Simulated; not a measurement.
# TiBe2: magnetic states, part 2 of 4

Aim, for TiBe2: find which magnetic order is lowest, then compute exchange couplings.

DFT PBE, scalar-relativistic, plane waves, PAW for the base; runs at other levels say so in their headings and inputs. Steps at another level of theory say so in their titles or inputs.

### Step 4. Relaxing from the start: ferromagnetic

input.yaml

```yaml
crystal:
  lattice:
    - [0.0, 3.2188595323, 3.2188595323]
    - [3.2188595323, 0.0, 3.2188595323]
    - [3.2188595323, 3.2188595323, 0.0]
  atoms:
    - { symbol: Ti, position: [0.25, 0.25, 0.25], spin: 1.0 }
    - { symbol: Ti, position: [0.0, 0.0, 0.0], spin: 1.0 }
    - { symbol: Be, position: [0.625, 0.125, 0.625] }
    - { symbol: Be, position: [0.625, 0.625, 0.125] }
    - { symbol: Be, position: [0.125, 0.625, 0.625] }
    - { symbol: Be, position: [0.625, 0.625, 0.625] }
basis:
  ecutwfc: 420
kpoints:
  mp_grid: { grid: [10, 10, 10] }
hamiltonian:
  xc: pbe
scf:
  occupations: { method: gaussian, width: 0.1 }
  lower_state_search: "off"
output:
  forces: true
  stress: true
  eigenvalues: true
  populations: true
  write_density: true
  write_potential: true
  elf: true
  volumetric_format: npy
magnetization:
  spin_polarized: true
relax:
  adjacent_minimum: "off"
  f_tol: 0.01
  max_steps: 60
  cell: { stress_tol: 0.05 }
```

Run with:

```
$ dft run input.yaml --threads 1 --pin off --max-ram 2560MiB --backend cpu --events-out ev --progress --plain --runs-dir out
```

Standard output:

```text
Warning: RAYON_NUM_THREADS=1 ignored (pool sized by the plan → 1); use --threads N
Engine: dft, x86_64-unknown-linux-gnu
Pseudopotentials: kind: paw
Pseudopotential: Ti, paw, valence charge 12, recommended cutoff 420 eV (normal), Ti.paw
Pseudopotential: Be, paw, valence charge 2, recommended cutoff 420 eV (normal), Be.paw
Functional definition: PBE
  parameter kappa = 0.804
  parameter beta = 0.06672455060314922
  exchange = pbe_x(kappa = kappa, mu = beta*pi^2/3)
  correlation = pbe_c(beta = beta)
Crystal: 6 atoms, lattice volume = 66.702 Å³
Basis set: ecut = 420 eV, 1291 PW (Γ), exchange–correlation on 64×64×64 points (8 copies of the dense FFT grid, shifted against one another)
Bands: 23, of which v1, the nominal top of the filled ones, is band 16 counted from 1 (15 counted from 0)
Symmetry: 48 space group operations
Space group: Fd-3m (ITA 227), of the structure as read, at distance tolerance 4.1e-5 Å
Magnetic group: BNS 227.128 (UNI 1630), of the structure as read, at distance tolerance 4.1e-5 Å
k-points: 47 of 1000
Non-local potential: Ti, projectors of the file, l = 0: 3, l = 1: 2, l = 2: 3, l = 3: 1
Non-local potential: Be, projectors of the file, l = 0: 2, l = 1: 2, l = 2: 1
PAW form: soft (Blöchl's): semilocal exchange-correlation on the pseudo side does not see the compensation charge
PAW one-centre angular grid: Ti, 590 points (default); XC on 64 Gauss nodes
PAW one-centre angular grid: Be, 110 points (default); XC on 64 Gauss nodes
Initial density: superposition of atomic densities (chi_scale 0.1, normalization cell)
Starting moments: Σ|m| = 2 μB on 2 of 6 sites
Initial wavefunctions: pseudopotential atomic-orbital guess
Functional: x = pbe(κ = 0.804, μ = 0.2195149727645171), c = pbe(β = 0.06672455060314922)
SCF iter   1: F=—  HF=-5372.765157 eV  |F-HF|=—  |Δ(HF+E_count)|=         —  Δρ=6.52e-2 (↑6.52e-2 ↓1.85e-2)  dr2=7.00e0  dr2_m=5.66e-1  M=1.306 μB ∫|m|=1.306 μB  β_m=0.30  ethr=3.10e-3  ⟨swp⟩=5.2  Hψ=9458  notcnv=0
preconditioner: auto → Kerker (q_TF=auto, 2.414 Å⁻¹)  [metal: Δε(μ)=0.003 eV  Ē_g=5.537 eV  σ=0.100 eV  W_gap=0.02  n_scr=14 (ndim 8)  ℏωp=18.2 eV  f_vac=0.000  D(μ)=4.49/eV (n_scr^D=58)]
spin=Collinear: Kerker preconditioning applied to the charge; magnetization (m = ρ↑ − ρ↓) channel mixes plain (no charge-response kernel on spin).
SCF iter   2: F=—  HF=-5371.651924 eV  |F-HF|=—  |Δ(HF+E_count)|=    1.11e0  Δρ=2.99e-2 (↑2.99e-2 ↓1.35e-2)  dr2=1.42e0  dr2_m=1.81e-1  M=1.563 μB ∫|m|=1.563 μB  β_m=0.30  ethr=3.10e-3  ⟨swp⟩=3.1  Hψ=4821  notcnv=0  defer=116
SCF iter   3: F=—  HF=-5371.446002 eV  |F-HF|=—  |Δ(HF+E_count)|=   2.06e-1  Δρ=1.43e-2 (↑6.95e-3 ↓1.43e-2)  dr2=5.32e-2  dr2_m=5.03e-2  M=1.794 μB ∫|m|=1.802 μB  β_m=0.30  ethr=3.10e-3  ⟨swp⟩=2.6  Hψ=3260  notcnv=0  defer=116
SCF iter   4: F=—  HF=-5371.507639 eV  |F-HF|=—  |Δ(HF+E_count)|=   6.16e-2  Δρ=1.28e-2 (↑1.28e-2 ↓5.59e-3)  dr2=1.73e-1  dr2_m=3.59e-2  M=1.793 μB ∫|m|=1.798 μB  β_m=0.30  ethr=1.66e-4  ⟨swp⟩=2.1  Hψ=4812  notcnv=0  defer=107
SCF iter   5: F=—  HF=-5371.498973 eV  |F-HF|=—  |Δ(HF+E_count)|=   8.67e-3  Δρ=5.05e-3 (↑4.89e-3 ↓5.05e-3)  dr2=3.25e-3  dr2_m=1.46e-2  M=1.902 μB ∫|m|=1.915 μB  β_m=1.00  ethr=1.66e-4  ⟨swp⟩=2.1  Hψ=3749  notcnv=0  defer=107
SCF iter   6: F=—  HF=-5371.538804 eV  |F-HF|=—  |Δ(HF+E_count)|=   3.98e-2  Δρ=2.87e-3 (↑2.87e-3 ↓2.73e-3)  dr2=1.11e-4  dr2_m=4.72e-3  M=2.076 μB ∫|m|=2.096 μB  β_m=1.00  ethr=1.02e-5  ⟨swp⟩=2.0  Hψ=4008  notcnv=0  defer=107
SCF iter   7: F=—  HF=-5371.548327 eV  |F-HF|=—  |Δ(HF+E_count)|=   9.52e-3  Δρ=1.69e-3 (↑1.69e-3 ↓1.39e-3)  dr2=1.25e-4  dr2_m=1.42e-3  M=2.164 μB ∫|m|=2.189 μB  β_m=1.00  ethr=3.48e-7  ⟨swp⟩=2.8  Hψ=4102  notcnv=0  defer=107
SCF iter   8: F=—  HF=-5371.551127 eV  |F-HF|=—  |Δ(HF+E_count)|=   2.80e-3  Δρ=7.15e-4 (↑6.14e-4 ↓7.15e-4)  dr2=2.48e-5  dr2_m=2.61e-4  M=2.201 μB ∫|m|=2.229 μB  β_m=1.00  ethr=3.48e-7  ⟨swp⟩=2.0  Hψ=3827  notcnv=0  defer=107
SCF iter   9: F=—  HF=-5371.552424 eV  |F-HF|=—  |Δ(HF+E_count)|=   1.30e-3  Δρ=3.59e-4 (↑3.01e-4 ↓3.59e-4)  dr2=6.29e-6  dr2_m=6.56e-5  M=2.218 μB ∫|m|=2.247 μB  β_m=0.30  ethr=7.76e-8  ⟨swp⟩=2.0  Hψ=3702  notcnv=0  defer=106
Mixer restart at iter 9: flushing history
spin-set hold released at iteration 9 (site moments contracting): the magnetisation degrees of freedom join the quasi-Newton model from the next iteration; the mixer history was flushed
SCF iter  10: F=—  HF=-5371.553258 eV  |F-HF|=—  |Δ(HF+E_count)|=   8.35e-4  Δρ=3.48e-4 (↑3.48e-4 ↓3.17e-4)  dr2=2.35e-6  dr2_m=6.71e-5  M=2.222 μB ∫|m|=2.252 μB  β_m=0.65  ethr=1.97e-8  ⟨swp⟩=2.0  Hψ=3634  notcnv=0  defer=106
SCF iter  11: F=—  HF=-5371.554230 eV  |F-HF|=—  |Δ(HF+E_count)|=   9.72e-4  Δρ=1.99e-4 (↑1.12e-4 ↓1.99e-4)  dr2=1.37e-5  dr2_m=1.30e-5  M=2.237 μB ∫|m|=2.268 μB  β_m=0.70  ethr=7.33e-9  ⟨swp⟩=2.7  Hψ=4016  notcnv=0  defer=106
SCF iter  12: F=—  HF=-5371.554241 eV  |F-HF|=—  |Δ(HF+E_count)|=   1.06e-5  Δρ=1.30e-4 (↑1.30e-4 ↓6.89e-5)  dr2=4.22e-6  dr2_m=5.84e-6  M=2.239 μB ∫|m|=2.270 μB  β_m=0.85  ethr=7.33e-9  ⟨swp⟩=2.0  Hψ=3632  notcnv=0  defer=106
SCF iter  13: F=—  HF=-5371.554245 eV  |F-HF|=—  |Δ(HF+E_count)|=   4.29e-6  Δρ=5.48e-5 (↑5.48e-5 ↓3.46e-5)  dr2=5.13e-7  dr2_m=1.20e-6  M=2.241 μB ∫|m|=2.272 μB  β_m=0.92  ethr=7.33e-9  ⟨swp⟩=3.0  Hψ=3725  notcnv=0  defer=106
iter 14 did not close the SCF: its close was put off for a magnetic moment that had not settled (scf_convergence_deferred on its scf_iter line)
SCF iter  14: F=-5371.554246 eV  HF=-5371.554246 eV  |F-HF|=2.38e-8  |Δ(HF+E_count)|=   1.07e-6  Δρ=1.31e-5 (↑1.31e-5 ↓5.87e-6)  dr2=6.06e-8  dr2_m=5.29e-8  M=2.242 μB ∫|m|=2.273 μB  β_m=0.91  ethr=3.13e-10  ⟨swp⟩=9.8  Hψ=12684  notcnv=0
iter 15 did not close the SCF: its close was put off until two iterations running show no level that it waits for move by more than its bar (scf_convergence_deferred on its scf_iter line)
SCF iter  15: F=-5371.554246 eV  HF=-5371.554246 eV  |F-HF|=1.27e-11  |Δ(HF+E_count)|=   3.49e-8  Δρ=1.04e-6 (↑1.04e-6 ↓5.80e-7)  dr2=2.50e-10  dr2_m=3.89e-10  M=2.242 μB ∫|m|=2.273 μB  β_m=0.95  ethr=1.90e-10  ⟨swp⟩=4.1  Hψ=9950  notcnv=0
SCF iter  16: F=-5371.554246 eV  HF=-5371.554246 eV  |F-HF|=2.73e-12  |Δ(HF+E_count)|=  2.49e-10  Δρ=5.58e-8 (↑5.58e-8 ↓3.36e-8)  dr2=1.58e-12  dr2_m=1.05e-12  M=2.242 μB ∫|m|=2.273 μB  ethr=1.00e-12  ⟨swp⟩=3.0  Hψ=8413  notcnv=0
SCF 1 converged in 16 iterations: F = -5371.554246 eV  dr2 = 1.58e-12
relax step   1: F+E_penalty+E_count = -5371.55424632 eV  Δ(F+E_penalty+E_count) = +0.000e0 eV  max|allowed force component| = 1.234e-17 eV/Å  Δτ_max = 0.0000 Å  P = -0.539 GPa  Ω = 66.702 Å³  (16 SCF iters, accepted)
[... 14 lines left out ...]
relax step   2: F+E_penalty+E_count = -5371.55479466 eV  Δ(F+E_penalty+E_count) = -5.483e-4 eV  max|allowed force component| = 2.236e-17 eV/Å  Δτ_max = 0.0000 Å  P = +0.090 GPa  Ω = 66.363 Å³  energy of the carried Pulay correction = +7.129e-5 eV  (5 SCF iters, dr2 threshold 6.00e-7 eV, accepted)
[... 9 lines left out ...]
relax step   3: F+E_penalty+E_count = -5371.55479802 eV  Δ(F+E_penalty+E_count) = -3.366e-6 eV  max|allowed force component| = 4.896e-17 eV/Å  Δτ_max = 0.0000 Å  P = -0.000 GPa  Ω = 66.411 Å³  energy of the carried Pulay correction = +6.111e-5 eV  (4 SCF iters, dr2 threshold 2.02e-8 eV, accepted)
[... 10 lines left out ...]
relax step   4: F+E_penalty+E_count = -5371.55472889 eV  Δ(F+E_penalty+E_count) = +6.913e-5 eV  max|allowed force component| = 4.819e-17 eV/Å  Δτ_max = 0.0000 Å  P = -0.000 GPa  Ω = 66.411 Å³  stress off target by 6.79e-5 GPa  SCF on the basis re-selected at this cell (its energy is not comparable with the rows above)  (4 SCF iters)
basis re-selected at this cell: Δ(F+E_penalty+E_count) = +6.913e-5 eV, ΔP = +0.000 GPa vs the last step (what re-selecting the basis moved, of the pressure what is left beyond the Pulay correction that the steps carried, after the strain that the cell walked since its last selection, with what the two solves' SCF thresholds leave and, on support functions, any second-order correction that the steps lacked; it is no measure of the basis error at this ecutwfc). This SCF's stress stands 6.79e-5 GPa from its target on what of the cell is left free (relax.cell.stress_tol is 5.00e-2 GPa) and its largest allowed force component is 4.82e-17 eV/Å (relax.f_tol is 1.00e-2 eV/Å): within both
SCF converged after 4 iterations
Magnetization: 2.2386 μB (17.1193 up, 14.8807 down)
Absolute magnetization: 2.2700 μB (∫|ρ↑−ρ↓|, with the PAW one-centre terms)
Spin contamination: 0.0271 ħ² per cell (⟨S²⟩ above its minimum at these occupations)
Per-site moments (μB) at R_I (Å): [(0.7720894770099793, 1.0993353138504696), (0.7720894770099798, 1.0993353138504698), (0.012979599433560229, 0.9375163057117596), (0.012979599433560085, 0.9375163057117596), (0.012979599433560115, 0.9375163057117596), (0.012979599433560095, 0.9375163057117596)]
Free energy (F): -5371.554729 eV
Harris-Foulkes:  -5371.554729 eV  (|F-HF|=9.09e-12)
Internal energy: -5371.541201 eV  (E = F + TS)
E sigma→0 (E₀):  -5371.547965 eV
Entropy (-TS):   -0.013528 eV (-2.255 meV/atom)
Fermi energy:    10.151097 eV
--- Per-component energies (eV) ---
  E_band       = -333.842676
  E_kinetic    = 626.965608
  E_local      = -2110.158114  (includes V_loc(G=0)·N_el)
  E_nonlocal   = 34.155588
  E_hartree    = 895.058534
  E_xc         = -274.117269
  E_vxc        = -327.214993  (∫ρ·V_xc dr)
  E_paw        = -2333.750977  (= ΣΔE_a)
  E_vpaw       = -347.707839  (= ΣTr[D̂ρ^β])
  E_aug_tail   = 0.000238  (compensation charges beyond the density's cutoff)
  E_ewald      = -2209.694810
  E_smearing   = -0.013528  (= −TS)
  E_closure    = 0.000000  (closes the sum)
  Σ components = -5371.554729   (vs F -5371.554729, Δ=0.00e0)
--- Forces (eV/Å), atoms counted from 1 ---
  atom   1  Ti    -0.00000000    -0.00000000    -0.00000000
  atom   2  Ti     0.00000000     0.00000000     0.00000000
  atom   3  Be     0.00000000    -0.00000000    -0.00000000
  atom   4  Be    -0.00000000     0.00000000     0.00000000
  atom   5  Be     0.00000000     0.00000000    -0.00000000
  atom   6  Be    -0.00000000     0.00000000     0.00000000
  max |Σ_I F_I| component: 9.25e-18 eV/Å
--- Stress (GPa, compression-positive) ---
       -0.000068      -0.000000      -0.000000
       -0.000000      -0.000068      -0.000000
        0.000000      -0.000000      -0.000068
  P = ⅓ Tr σ = -0.0001 GPa (-0.001 kbar)
--- Band table (eV; the first three rows and the last of 94) ---
  k-point 0 ↑: bands = ["-46.5743", "-46.4368", "-22.9323", "-22.9323", "-22.9323", "-22.6605", "-22.6605", "-22.6605", "1.7208", "7.7901", "8.1478", "8.1478", "8.1504", "8.1504", "8.1504", "9.1018", "9.1018", "9.1018", "12.9406", "12.9406", "14.9929", "14.9929", "14.9929"]
  k-point 1 ↑: bands = ["-46.5718", "-46.4393", "-22.9358", "-22.9358", "-22.9324", "-22.6611", "-22.6571", "-22.6571", "1.8208", "7.4500", "7.9852", "8.0805", "8.0805", "8.2180", "8.2180", "9.1775", "9.1775", "9.4457", "12.9136", "12.9136", "14.3292", "14.8283", "14.8283"]
  k-point 2 ↑: bands = ["-46.5648", "-46.4464", "-22.9446", "-22.9446", "-22.9328", "-22.6628", "-22.6485", "-22.6485", "2.1153", "6.6716", "7.8139", "7.9404", "7.9404", "8.4117", "8.4117", "9.3345", "9.3345", "9.9693", "12.8203", "12.8203", "13.3698", "14.3445", "14.3445"]
  k-point 46 ↓: bands = ["-45.7944", "-45.7944", "-22.2695", "-22.2695", "-22.0797", "-22.0797", "-21.8866", "-21.8866", "4.7310", "4.7310", "6.6689", "6.6689", "9.4000", "9.4000", "10.3848", "10.3848", "11.1872", "11.1872", "11.9561", "11.9561", "12.6639", "12.6639", "14.5112"]
--- Relaxed structure (3 steps of the walk, 3 accepted, 1 SCFs on fresh bases) ---
  F+E_penalty+E_count = -5371.55472889 eV   max|allowed force component| = 4.819e-17 eV/Å   (the final SCF, on the basis selected at the relaxed cell)
  cell:  # Å, volume = 66.4109 Å³
    - [1.5286116098686767e-34, 3.2141776351114943, 3.2141776351114943]
    - [3.2141776351114943, -5.095372032895589e-35, 3.2141776351114943]
    - [3.2141776351114943, 3.2141776351114943, 1.2738430082238976e-35]
  atoms:
    - { symbol: Ti, position: [0.25, 0.25, 0.25] }
    - { symbol: Ti, position: [-2.9489474138658106e-35, 1.9900404117677749e-35, 3.2329838481365555e-35] }
    - { symbol: Be, position: [0.625, 0.1250000000000001, 0.625] }
    - { symbol: Be, position: [0.625, 0.625, 0.1250000000000001] }
    - { symbol: Be, position: [0.1250000000000001, 0.625, 0.625] }
    - { symbol: Be, position: [0.625, 0.625, 0.625] }
--- Löwdin populations: 6 sites ---
  site symbol       q [e]    m [muB]
     0     Ti     12.3655     1.0335
     1     Ti     12.3655     1.0335
     2     Be      1.1029     0.0068
     3     Be      1.1029     0.0068
     4     Be      1.1029     0.0068
     5     Be      1.1029     0.0068
  spilling = 0.089286 (of n_electrons = 32.000000)
```

It took 20 s on 1 thread of Intel Xeon 6975P-C (Granite Rapids), shared host; peak memory 0.49 GiB.

Relaxation path:

| step | E - E(step 1) (eV/cell) | largest force component (eV/Å) | pressure (GPa) | volume (Å³) |
| --- | --- | --- | --- | --- |
| 1 | 0.0000 | 0.0000 | -0.54 | 66.70 |
| 2 | -0.0005 | 0.0000 | 0.09 | 66.36 |
| 3 | -0.0006 | 0.0000 | 0.00 | 66.41 |
| 4 | -0.0005 | 0.0000 | 0.00 | 66.41 |

Step 1 is the start. Step 4 repeats the geometry before it on a plane-wave basis chosen anew for that cell, so its energy need not be comparable with the rows above.

Lengths and angles in the start's conventional setting:

|  | before | after | change |
| --- | --- | --- | --- |
| a (Å) | 6.438 | 6.428 | -0.1 % |
| b (Å) | 6.438 | 6.428 | -0.1 % |
| c (Å) | 6.438 | 6.428 | -0.1 % |
| volume (Å³/atom) | 11.12 | 11.07 | -0.4 % |
| shortest distance (Å) | 2.276 | 2.273 | -0.1 % |
| space group (0.01 Å) | Fd-3m | Fd-3m | same |

Forces and stress were held to the start's 48 operations: a distortion of lower symmetry was not tested.

Site by site:

| atom | moment in the atom's sphere (μB) | Löwdin electrons |
| --- | --- | --- |
| Ti1 | 0.77 | 12.37 |
| Ti2 | 0.77 | 12.37 |
| Be3 | 0.01 | 1.10 |
| Be4 | 0.01 | 1.10 |
| Be5 | 0.01 | 1.10 |
| Be6 | 0.01 | 1.10 |

The Löwdin counts miss 2.86 of the 32 electrons, which the atomic orbitals do not span, so they are no charges.

Axes a, b and c in the maps are those of this run's conventional cell (a, b, c = 6.428, 6.428, 6.428 Å).

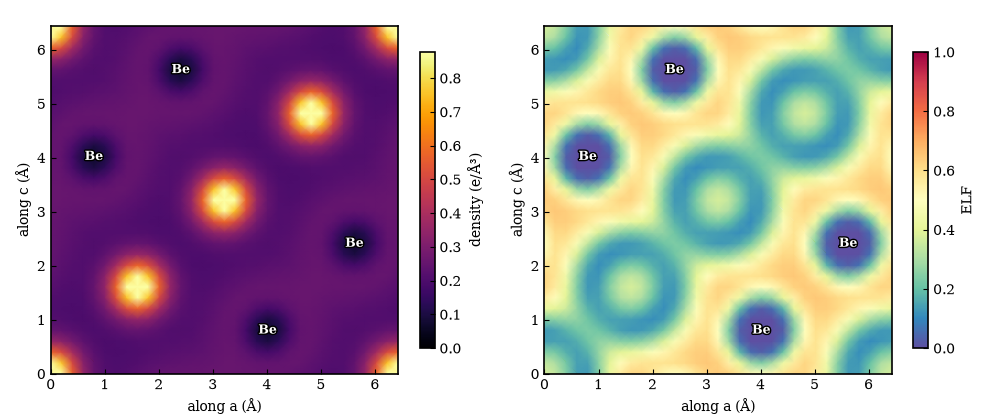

Density (left) and ELF (right) in a lattice plane of the grid's cell (edges 6.43 and 6.43 Å, at 0.125 of the third edge), which holds Be. Only atoms in the plane are labelled; the density scale stops at 0.88 e/Å³. Both are smooth fields of the valence electrons: close to the nuclei they are not physical.

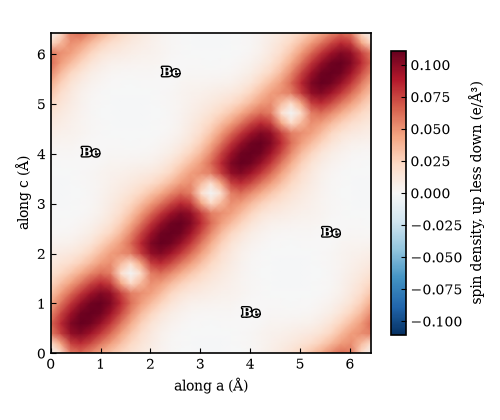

Spin density in a lattice plane of the grid's cell (edges 6.43 and 6.43 Å, at 0.125 of the third edge), which holds Be.

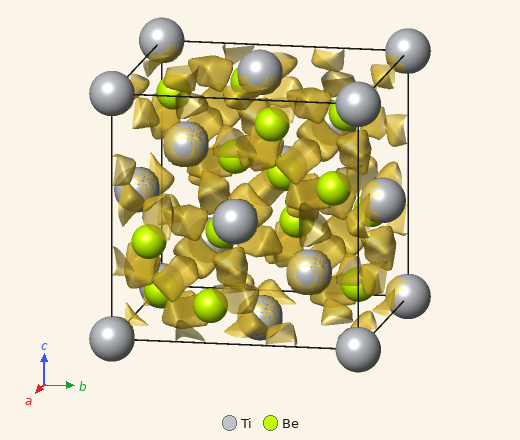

Surface of ELF = 0.64, drawn in one cell.

The highest ELF values outside the cores: 0.70 between the atoms, 1.2 Å from Be.

Read-out: -895.2580 eV/atom at zero smearing, volume 11.07 Å³/atom and no gap on the mesh. Site moments in spheres: Ti +0.77 (×2) μB; cell moment 2.24 μB.

### Step 5. Which state is lowest after relaxing

Each order was relaxed in cell and atoms. Energies are extrapolated to zero smearing. The moments by site are integrated in spheres around the atoms, sized by the neighbour distance.

| start | ends | energy above the lowest (meV/atom) | site moments (μB) | gap on the mesh (eV) | volume (Å³/atom) | CPU time |
| --- | --- | --- | --- | --- | --- | --- |
| ferromagnetic | ferromagnetic | 0.00 | Ti +0.77 (×2) | metal | 11.07 | 20 s |
| no spin | non-magnetic (imposed) | 28.7 | none | metal | 11.02 | 8.9 s |

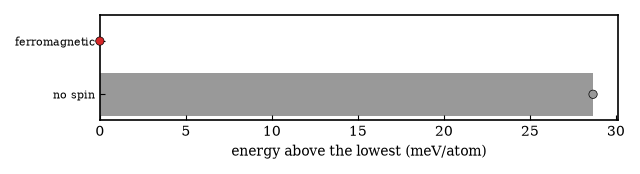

Energy of the state reached from each start; grey ends non-magnetic, red ferromagnetic, blue antiferromagnetic, green ferrimagnetic.

(Part 2 of 4 ends here.)
